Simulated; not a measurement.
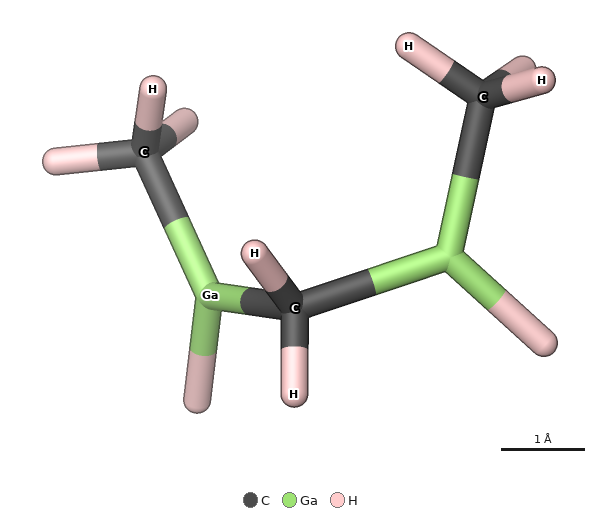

*The structure as given in the input (stick view, seen at a tilt). Sticks mark near contacts.*

# C3H10Ga2: single-point calculation

C3H10Ga2, SMILES [CH3][GaH][CH2][GaH][CH3], computed with RKS SVWN5/cc-pVTZ-rifit.

Some settings of this run were made unusual or wrong on purpose. The geometry comes from this level: PBE0-D4/def2-TZVP.

### The input
```yaml
crystal:
  periodic: [false, false, false]
  atoms:
    - {symbol: C, position_ang: [-2.440275, -0.003117, -0.656535]}
    - {symbol: Ga, position_ang: [-0.990124, -1.323237, -0.850390]}
    - {symbol: C, position_ang: [0.454441, -1.401507, 0.474919]}
    - {symbol: Ga, position_ang: [1.846231, -0.051105, 0.176953]}
    - {symbol: C, position_ang: [1.580796, 1.799372, 0.800335]}
    - {symbol: H, position_ang: [-2.390699, 0.723166, -1.473719]}
    - {symbol: H, position_ang: [-2.384169, 0.540246, 0.287824]}
    - {symbol: H, position_ang: [-3.417976, -0.486862, -0.725127]}
    - {symbol: H, position_ang: [-0.958000, -2.286687, -2.098618]}
    - {symbol: H, position_ang: [0.903618, -2.396856, 0.468221]}
    - {symbol: H, position_ang: [0.004567, -1.186103, 1.450181]}
    - {symbol: H, position_ang: [3.159901, -0.442426, -0.603160]}
    - {symbol: H, position_ang: [1.631436, 2.492464, -0.044535]}
    - {symbol: H, position_ang: [2.378399, 2.087395, 1.490852]}
    - {symbol: H, position_ang: [0.621852, 1.935268, 1.302790]}
basis:
  gaussian: {orbitals: cc-pVTZ-rifit, fitting: {mean_field: def2-universal-jkfit}, final_grid: {core_spheres: 20, valence_spheres: 16, degree: 47}}
hamiltonian: {xc: {name: SVWN5}}
scf: {lower_state_search: full}
output: {forces: true}
```

Hardware: 4 threads of Intel Xeon, 15 GiB of memory available, shared host.

Run as:
```bash
dft run in.yaml --threads 4 --pin off --events-out ev --progress --plain --max-ram 10444MiB
```

### Log
```
Functional definition: SVWN5
  name "SVWN5"
  cite "Dirac, Proc. Camb. Phil. Soc. 26, 376 (1930) doi:10.1017/S0305004100016108"
  cite "Slater, Phys. Rev. 81, 385 (1951) doi:10.1103/PhysRev.81.385"
  cite "Vosko, Wilk & Nusair, Can. J. Phys. 58, 1200 (1980) doi:10.1139/p80-159"
  exchange = slater_x
  correlation = vwn5_c
937 factors; integrals over basis functions are off by at most 1.3e2 eV
mean field evaluation 1: about -85519.3209 eV, gradient 8.6e1 eV
mean field evaluation 2: about -85519.3183 eV, gradient 8.6e1 eV
mean field evaluation 4: about -85533.6820 eV, gradient 2.5e1 eV
mean field evaluation 8: about -85535.1359 eV, gradient 2.5e-1 eV
mean field evaluation 16: about -85535.1360 eV, gradient 1.7e-4 eV
mean field evaluation 32: about -85496.2273 eV, gradient 6.6e1 eV
mean field -85535.13604330 eV, -3143.3582717938 hartree, gradient 3.2e-5 eV, S^2 0.000000; 0 other end points of the search recorded, 0 dependent functions left out
the calculation of the forces begins
reference -85535.13606847 eV, -3143.3582727185 hartree; 45, 45 occupied and 830, 830 virtual orbitals, 937 factors
Total energy: -85535.13606847 eV, -3143.3582727185 hartree
Atom 0 at    -2.440275    -0.003117    -0.656535 Å, force     1.068235    -1.406535    -0.190770 eV/Å
Atom 1 at    -0.990124    -1.323237    -0.850390 Å, force     2.383887     3.396894     2.697704 eV/Å
Atom 2 at     0.454441    -1.401507     0.474919 Å, force     0.322343     0.099010    -0.972692 eV/Å
Atom 3 at     1.846231    -0.051105     0.176953 Å, force    -4.957808     0.137649     0.055401 eV/Å
Atom 4 at     1.580796     1.799372     0.800335 Å, force     0.427604    -1.608663    -0.486096 eV/Å
Atom 5 at    -2.390699     0.723166    -1.473719 Å, force     0.009949    -0.069711     0.187314 eV/Å
Atom 6 at    -2.384169     0.540246     0.287824 Å, force    -0.195268    -0.052818    -0.374254 eV/Å
Atom 7 at    -3.417976    -0.486862    -0.725127 Å, force     0.149400     0.151835     0.046131 eV/Å
Atom 8 at    -0.958000    -2.286687    -2.098618 Å, force    -0.023791    -0.549427    -0.498772 eV/Å
Atom 9 at     0.903618    -2.396856     0.468221 Å, force    -0.000675     0.053891    -0.064959 eV/Å
Atom 10 at     0.004567    -1.186103     1.450181 Å, force     0.007409     0.073324    -0.113162 eV/Å
Atom 11 at     3.159901    -0.442426    -0.603160 Å, force     0.660997    -0.249719    -0.249903 eV/Å
Atom 12 at     1.631436     2.492464    -0.044535 Å, force    -0.059305    -0.098150     0.181375 eV/Å
Atom 13 at     2.378399     2.087395     1.490852 Å, force    -0.180830    -0.044826    -0.086844 eV/Å
Atom 14 at     0.621852     1.935268     1.302790 Å, force     0.387854     0.167245    -0.130474 eV/Å
Dipole moment:    -0.151038     0.118582     0.273249 e Å
```

### Outcome

```csv
quantity,value
outcome,converged
total energy,−85535.1361 eV
SCF solution under orbital rotations,stable
largest force (length of the vector),4.960 eV/Å
dipole moment,1.60 D
wall time,16 s (CPU time 54 s)
peak memory,3.3 GiB
```

### What went wrong

The input was spoiled on purpose: basis. The run converged all the same; its numbers are those of the faulty input and shouldn't be used.
